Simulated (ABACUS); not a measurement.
**Band-structure run, with input and output: Rb**

- system: Rb (Im-3m, 1 atom in the cell)
- method: Kohn-Sham DFT of a periodic cell, PBEsol, SPMS ONCV 1.0 PBE, no spin polarisation (ABACUS 3.10.1)

The structure derives from an entry of the Crystallography Open Database. It belongs to a series of runs on one base structure; here: bands on the converged density.

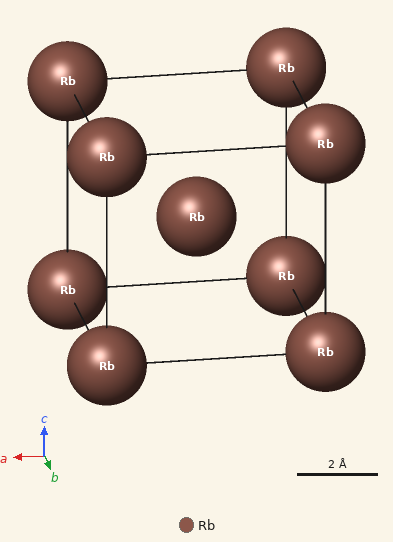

Fig. 1: The input geometry (spheres-only view of the cell 2 times as large as that of the calculation, set on its symmetry axes, seen at an oblique angle).

Input
```
INPUT_PARAMETERS
suffix              Rb
calculation         nscf
basis_type          pw
pseudo_dir          ./
symmetry            -1
dft_functional      pbesol
ecutwfc             60.0
pseudo_rcut         10
nspin               1
nbands              15
ks_solver           dav
smearing_method     fd
smearing_sigma      0.00367493
scf_thr             1e-08
scf_nmax            100
mixing_type         broyden
mixing_beta         0.7
init_chg            file
pw_diag_thr         1e-07
out_band            1
kpar                4
```

File STRU
```
ATOMIC_SPECIES
Rb 85.4678 37_Rb_9_2.8_3.3_pbe_n_v1.0.upf

LATTICE_CONSTANT
1.8897261246

LATTICE_VECTORS
2.8025000000 2.8025000000 2.8025000000
-2.8025000000 2.8025000000 2.8025000000
-2.8025000000 -2.8025000000 2.8025000000

ATOMIC_POSITIONS
Direct

Rb
0.0
1
0.0000000000 0.0000000000 0.0000000000 1 1 1
```

File KPT
```
K_POINTS
8
Line
0.00000000 0.00000000 0.00000000 10 // G
-0.50000000 -0.50000000 -0.50000000 10 // H
0.00000000 0.00000000 -0.50000000 10 // N
0.00000000 0.00000000 0.00000000 10 // G
-0.25000000 0.25000000 -0.25000000 10 // P
-0.50000000 -0.50000000 -0.50000000 1 // H
-0.25000000 0.25000000 -0.25000000 10 // P
0.00000000 0.00000000 -0.50000000 1 // N
```

Command:
```bash
OMP_NUM_THREADS=1 mpirun -np 4 abacus > log
```

Log
```
ABACUS v3.10.1

               Atomic-orbital Based Ab-initio Computation at UStc

 ------------------------------------------------------------------------------------

 READING GENERAL INFORMATION
                           global_out_dir = OUT.Rb/
                           global_in_card = INPUT
                               pseudo_dir = ./
                              orbital_dir =
                                    DSIZE = 4
                                    GSIZE = 1

 READING UNITCELL INFORMATION
                                    ntype = 1
                  lattice constant (Bohr) = 1.88973
              lattice constant (Angstrom) = 1

 READING ATOM TYPE 1
                               atom label = Rb
                      L=0, number of zeta = 1
                      L=1, number of zeta = 1
                      L=2, number of zeta = 1
             number of atom for this type = 1

                        TOTAL ATOM NUMBER = 1
DIRECT COORDINATES
    atom                   x                   y                   z     mag                  vx                  vy                  vz
taud_Rb1            0.0000000000        0.0000000000        0.0000000000  0.0000        0.0000000000        0.0000000000        0.0000000000

                          Volume (Bohr^3) = 594.146
                             Volume (A^3) = 88.0433

 Lattice vectors: (Cartesian coordinate: in unit of a_0)
              +2.8025             +2.8025             +2.8025
              -2.8025             +2.8025             +2.8025
              -2.8025             -2.8025             +2.8025
 Reciprocal vectors: (Cartesian coordinate: in unit of 2 pi/a_0)
            +0.178412                  -0           +0.178412
            -0.178412           +0.178412                  -0
                   +0           -0.178412           +0.178412
 The esolver type has been set to : ksdft_pw

                PAO radial cut off (Bohr) = 10

 Read in pseudopotential file is 37_Rb_9_2.8_3.3_pbe_n_v1.0.upf
                     pseudopotential type = NC
          exchange-correlation functional = PBE
                 nonlocal core correction = 1
                        valence electrons = 9
                                     lmax = 2
                           number of zeta = 3
                     number of projectors = 6
                           L of projector = 0
                           L of projector = 0
                           L of projector = 1
                           L of projector = 1
                           L of projector = 2
                           L of projector = 2
 XC functional updated to : pbesol
          exchange-correlation functional = PBESOL
     initial pseudo atomic orbital number = 5

 SETUP THE ELECTRONS NUMBER
            electron number of element Rb = 9
      total electron number of element Rb = 9
            AUTOSET number of electrons:  = 9
                           occupied bands = 5
                                   NBANDS = 15
                                   NLOCAL = 9

%%%%%%%%%%%%%%%%%%%%%%%%%%%%%%%%%%%%%%%%%%%%%%%%%%%%%%%%%%%%%%%%%%%%%%%%%%%%%%%%%%%%%%%%%%%%%%%%%%%%%%%%%%
 Warning: the number of valence electrons in pseudopotential > 1 for Rb: [Kr] 5s1
 Pseudopotentials with additional electrons can yield (more) accurate outcomes, but may be less efficient.
 If you're confident that your chosen pseudopotential is appropriate, you can safely ignore this warning.
%%%%%%%%%%%%%%%%%%%%%%%%%%%%%%%%%%%%%%%%%%%%%%%%%%%%%%%%%%%%%%%%%%%%%%%%%%%%%%%%%%%%%%%%%%%%%%%%%%%%%%%%%%

 SETUP THE PLANE WAVE BASIS
 energy cutoff for charge/potential (unit:Ry) = 240
            fft grid for charge/potential = [ 45, 45, 45 ]
                        fft grid division = [ 1, 1, 1 ]
        big fft grid for charge/potential = [ 45, 45, 45 ]
                                     nbxx = 91125
                                     nrxx = 91125

 SETUP PLANE WAVES FOR CHARGE/POTENTIAL
                    number of plane waves = 37359
                         number of sticks = 1511

 PARALLEL PW FOR CHARGE/POTENTIAL
     PROC   COLUMNS(POT)             PW
        1           1511          37359
 --------------- sum -------------------
        1           1511          37359
                            number of |g| = 315
                                  max |g| = 21.7087
                                  min |g| = 0

----------- Double Check Mixing Parameters Begin ------------
mixing_type: broyden
mixing_beta: 0.7
mixing_gg0: 1
mixing_gg0_min: 0.1
mixing_ndim: 8
----------- Double Check Mixing Parameters End ------------

 SETUP K-POINTS
                                    nspin = 1
                                   nkstot = 62
K-POINTS DIRECT COORDINATES
 KPOINTS    DIRECT_X    DIRECT_Y    DIRECT_Z  WEIGHT
       1  0.00000000  0.00000000  0.00000000  1.0000
       2 -0.05000000 -0.05000000 -0.05000000  1.0000
       3 -0.10000000 -0.10000000 -0.10000000  1.0000
       4 -0.15000000 -0.15000000 -0.15000000  1.0000
       5 -0.20000000 -0.20000000 -0.20000000  1.0000
       6 -0.25000000 -0.25000000 -0.25000000  1.0000
       7 -0.30000000 -0.30000000 -0.30000000  1.0000
       8 -0.35000000 -0.35000000 -0.35000000  1.0000
       9 -0.40000000 -0.40000000 -0.40000000  1.0000
      10 -0.45000000 -0.45000000 -0.45000000  1.0000
      11 -0.50000000 -0.50000000 -0.50000000  1.0000
      12 -0.45000000 -0.45000000 -0.50000000  1.0000
      13 -0.40000000 -0.40000000 -0.50000000  1.0000
      14 -0.35000000 -0.35000000 -0.50000000  1.0000
      15 -0.30000000 -0.30000000 -0.50000000  1.0000
      16 -0.25000000 -0.25000000 -0.50000000  1.0000
      17 -0.20000000 -0.20000000 -0.50000000  1.0000
      18 -0.15000000 -0.15000000 -0.50000000  1.0000
      19 -0.10000000 -0.10000000 -0.50000000  1.0000
      20 -0.05000000 -0.05000000 -0.50000000  1.0000
      21  0.00000000  0.00000000 -0.50000000  1.0000
      22  0.00000000  0.00000000 -0.45000000  1.0000
      23  0.00000000  0.00000000 -0.40000000  1.0000
      24  0.00000000  0.00000000 -0.35000000  1.0000
      25  0.00000000  0.00000000 -0.30000000  1.0000
      26  0.00000000  0.00000000 -0.25000000  1.0000
      27  0.00000000  0.00000000 -0.20000000  1.0000
      28  0.00000000  0.00000000 -0.15000000  1.0000
      29  0.00000000  0.00000000 -0.10000000  1.0000
      30  0.00000000  0.00000000 -0.05000000  1.0000
[... 32 further k points ...]

           k-point number in this process = 16
       minimum distributed K point number = 15

[... K-POINTS CARTESIAN COORDINATES: 16 rows ...]

[... K-POINTS DIRECT COORDINATES: 16 rows ...]

 SETUP PLANE WAVES FOR WAVE FUNCTIONS
     energy cutoff for wavefunc (unit:Ry) = 60
              fft grid for wave functions = [ 45, 45, 45 ]
                    number of plane waves = 5775
                         number of sticks = 437

 PARALLEL PW FOR WAVE FUNCTIONS
     PROC   COLUMNS(POT)             PW
        1            437           5775
 --------------- sum -------------------
        1            437           5775

 SETUP NONLOCAL PSEUDOPOTENTIALS IN PLANE WAVE BASIS
 Rb non-local projectors:
 projector 1 L=0
 projector 2 L=0
 projector 3 L=1
 projector 4 L=1
 projector 5 L=2
 projector 6 L=2
      TOTAL NUMBER OF NONLOCAL PROJECTORS = 18

 Init Non-Local PseudoPotential table :
 Init Non-Local-Pseudopotential done.

                                     npwx = 4729

 Make real space PAO into reciprocal space.
       max mesh points in Pseudopotential = 1001
     dq(describe PAO in reciprocal space) = 0.01
                                    max q = 934

 number of pseudo atomic orbitals for Rb is 3
WARNING: norm of atomic wavefunction # 3 of atomic type Rb is 0.98754, renormalized

 -------------------------------------------
 NONSELF-CONSISTENT
 -------------------------------------------
                                 init_chg = file
 try to read charge from file
 Read in the charge density: OUT.Rb//Rb-CHARGE-DENSITY.restart

 PW ALGORITHM --------------- ION=   1  ELEC=   1--------------------------------
 k(1/62) Iter steps (avg)=12 threshold=1e-07
 k(2/62) Iter steps (avg)=13 threshold=1e-07
 k(3/62) Iter steps (avg)=13 threshold=1e-07
 k(4/62) Iter steps (avg)=16 threshold=1e-07
 k(5/62) Iter steps (avg)=18 threshold=1e-07
 k(6/62) Iter steps (avg)=16 threshold=1e-07
 k(7/62) Iter steps (avg)=15 threshold=1e-07
 k(8/62) Iter steps (avg)=15 threshold=1e-07
 k(9/62) Iter steps (avg)=16 threshold=1e-07
 k(10/62) Iter steps (avg)=18 threshold=1e-07
 k(11/62) Iter steps (avg)=20 threshold=1e-07
 k(12/62) Iter steps (avg)=18 threshold=1e-07
 k(13/62) Iter steps (avg)=17 threshold=1e-07
 k(14/62) Iter steps (avg)=16 threshold=1e-07
 k(15/62) Iter steps (avg)=14 threshold=1e-07
 k(16/62) Iter steps (avg)=15 threshold=1e-07
[... levels at 16 k points of this process ...]

 Density error is 0.00000000000
                          Error Threshold = 1.00000000000e-07
----------------------------------------------------------
     Energy           Rydberg                 eV
----------------------------------------------------------
 E_KohnSham     -54.8290682912       -745.9877447914
 E_KS(sigma->0) -54.8288142366       -745.9842882006
 E_Harris       -54.8290682912       -745.9877447914
 E_band         -8.6701389665        -117.9632923966
 E_one_elec     -27.3013383448       -371.4537645150
 E_Hartree      14.5861004296        198.4540774421
 E_xc           -14.2828580403       -194.3282530726
 E_Ewald        -27.8304642264       -378.6528914644
 E_entropy(-TS) -0.0005081093        -0.0069131816
 E_descf        0.0000000000         0.0000000000
 E_exx          0.0000000000         0.0000000000
 E_Fermi        0.1768639012         2.4063568269
----------------------------------------------------------

 charge density convergence is achieved
 final etot is -745.98774479 eV
 EFERMI = 2.4063568269 eV

 STATE ENERGY(eV) AND OCCUPATIONS    NSPIN == 1
 1/16 kpoint (Cartesian) = 0.0000 0.0000 0.0000 (4729 pws)
       1       -26.7903      0.0322581
       2       -10.8718      0.0322581
       3       -10.8718      0.0322581
       4       -10.8718      0.0322581
       5     -0.0180415      0.0322581
       6        5.70454    7.26053e-31
       7        5.70454    7.26053e-31
       8        5.70454    7.26053e-31
       9        6.67449    2.72977e-39
      10        6.67449    2.72977e-39
      11        8.78525    1.26553e-57
      12        8.78525    1.26553e-57
      13        8.78525    1.26552e-57
      14        11.5662    8.86387e-82
      15        11.5662    8.86385e-82

 2/16 kpoint (Cartesian) = 0.0000 0.0000 -0.017841 (4681 pws)
       1       -26.7901      0.0322581
       2       -10.8754      0.0322581
       3       -10.8736      0.0322581
       4       -10.8736      0.0322581
       5      0.0430694      0.0322581
       6        5.63474    2.93232e-30
       7        5.63475    2.93230e-30
       8        5.74250    3.39851e-31
       9        6.42125    4.32243e-37
      10        6.73314    8.44626e-40
      11        8.95716    4.06529e-59
      12        8.95716    4.06529e-59
      13        9.07069    4.19755e-60
      14        10.8252    2.41812e-75
      15        11.4948    3.69132e-81

 3/16 kpoint (Cartesian) = 0.0000 0.0000 -0.035682 (4697 pws)
       1       -26.7894      0.0322581
       2       -10.8855      0.0322581
       3       -10.8788      0.0322581
       4       -10.8788      0.0322581
       5       0.223778      0.0322581
       6        5.47107    7.74222e-29
       7        5.47107    7.74222e-29
       8        5.85557    3.54128e-32
       9        5.89613    1.57355e-32
      10        6.90275    2.84074e-41
      11        9.42392    3.58790e-63
      12        9.42392    3.58788e-63
      13        9.67440    2.39460e-65
      14        9.69239    1.67102e-65
      15        11.2805    2.68264e-79

 4/16 kpoint (Cartesian) = 0.0000 0.0000 -0.053524 (4677 pws)
       1       -26.7883      0.0322581
       2       -10.8997      0.0322581
       3       -10.8870      0.0322581
       4       -10.8870      0.0322581
       5       0.516397      0.0322581
       6        5.29274    2.74065e-27
       7        5.29274    2.74065e-27
       8        5.32924    1.32076e-27
       9        6.04120    8.64469e-34
      10        7.14771    2.11699e-43
      11        8.62673    3.01396e-56
      12        10.0943    5.39806e-69
      13        10.0943    5.39806e-69
      14        10.3182    6.12341e-71
      15        10.9336    2.76841e-76

 5/16 kpoint (Cartesian) = 0.0000 0.0000 -0.071365 (4641 pws)
       1       -26.7870      0.0322581
       2       -10.9150      0.0322581
       3       -10.8975      0.0322581
       4       -10.8975      0.0322581
       5       0.908427      0.0322581
       6        4.79913    5.31209e-23
       7        5.15275    4.50616e-26
       8        5.15275    4.50616e-26
       9        6.29453    5.44965e-36
      10        7.17766    1.16314e-43
      11        7.97143    1.48261e-50
      12        10.4547    3.99837e-72
      13        10.4547    3.99837e-72
      14        10.8760    8.74618e-76
      15        10.9250    3.28729e-76

 6/16 kpoint (Cartesian) = 0.0000 0.0000 -0.089206 (4661 pws)
       1       -26.7856      0.0322581
       2       -10.9286      0.0322581
       3       -10.9094      0.0322581
       4       -10.9094      0.0322581
       5        1.38192      0.0322581
       6        4.33356    5.87663e-19
       7        5.07535    2.11863e-25
       8        5.07535    2.11863e-25
       9        6.52297    5.65230e-38
      10        6.60718    1.04888e-38
      11        8.17660    2.44882e-52
      12        9.94373    1.09595e-67
      13        9.94373    1.09595e-67
      14        11.3151    1.34311e-79
      15        11.8061    7.29610e-84

[... levels at 10 further k points ...]

 --------------------------------------------
 !FINAL_ETOT_IS -745.9877447913847 eV
 --------------------------------------------

 Output bands in file: OUT.Rb/BANDS_1.dat
```

Standard output
```
ABACUS v3.10.1

               Atomic-orbital Based Ab-initio Computation at UStc

 dft_functional readin is: pbesol
 dft_functional in pseudopot file is: PBE
 Please make sure this is what you need

%%%%%%%%%%%%%%%%%%%%%%%%%%%%%%%%%%%%%%%%%%%%%%%%%%%%%%%%%%%%%%%%%%%%%%%%%%%%%%%%%%%%%%%%%%%%%%%%%%%%%%%%%
 Warning: the number of valence electrons in pseudopotential > 1 for Rb: [Kr] 5s1
 Pseudopotentials with additional electrons can yield (more) accurate outcomes, but may be less efficient.
 If you're confident that your chosen pseudopotential is appropriate, you can safely ignore this warning.
%%%%%%%%%%%%%%%%%%%%%%%%%%%%%%%%%%%%%%%%%%%%%%%%%%%%%%%%%%%%%%%%%%%%%%%%%%%%%%%%%%%%%%%%%%%%%%%%%%%%%%%%%

 UNIFORM GRID DIM        : 45 * 45 * 45
 UNIFORM GRID DIM(BIG)   : 45 * 45 * 45
 ---------------------------------------------------------
 ---------------------------------------------------------
 SPIN    KPOINTS         PROCESSORS  THREADS
 1       62              4           4
 ---------------------------------------------------------
 Use plane wave basis
 ---------------------------------------------------------
 ELEMENT NATOM       XC
 Rb      1
 ---------------------------------------------------------
 Initial plane wave basis and FFT box
 ---------------------------------------------------------
 -------------------------------------------
 NONSELF-CONSISTENT :
 -------------------------------------------
 START CHARGE      : file
 ITER       ETOT/eV          EDIFF/eV         DRHO     TIME/s
 DA1     -7.45987745e+02   0.00000000e+00   0.0000e+00   5.07
```

Key numbers

```json
{"quantity": "outcome", "value": "converged"}
{"quantity": "space group (tolerance 0.01 Å)", "value": "Im-3m (229)"}
{"quantity": "electrons treated", "value": "9"}
{"quantity": "Fermi energy of the self-consistent step", "value": "2.013 eV"}
{"quantity": "hardware", "value": "4 threads of Intel Xeon (Sapphire Rapids), 16 GiB of memory available, shared host"}
{"quantity": "wall time", "value": "5.5 s (CPU time 22 s)"}
{"quantity": "peak memory", "value": "0.4 GiB"}
```
